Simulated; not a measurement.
# Magnetic order in a calculation of EuBi₂IO₄

EuBi₂IO₄ (space group P4/mmm, No. 123). Collinear spins, PBEsol+U. Red arrows stand for moments up, blue ones for moments down; the arrows' direction in space is only a way to draw them. Other atoms are drawn small. Thin lines mark a cell that repeats in the calculation.

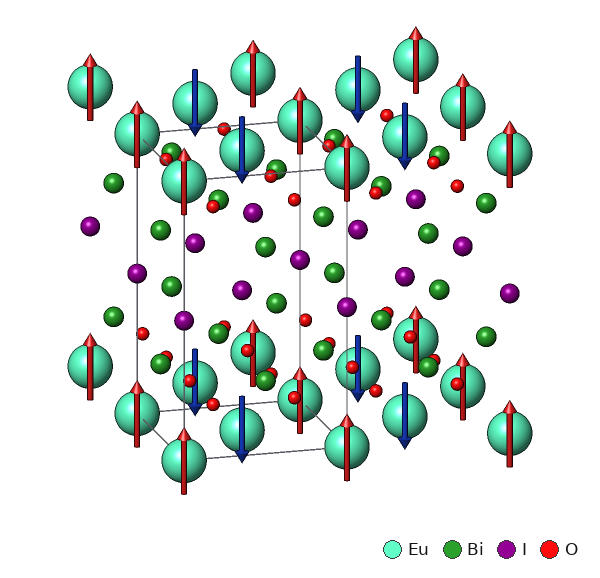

The Eu atoms carry 5.96 μB each, as the program attributes them to the atoms. Counted once each, as many moments point up as down, so the order is antiferromagnetic; the picture shows some atoms more than once. Seen from any one Eu atom, all four Eu at 3.93 Å are antiparallel; all four Eu at 5.56 Å are parallel. Whether this order is the lowest in energy takes runs of other orders to tell.

Cost of the run (SCF, PBEsol+U, spin-polarised, EuBi2IO4, 16 atoms, k-mesh 4×8×4, cutoff 420 eV): 23 s of wall time on 4 threads of Arm Neoverse V2, shared host.
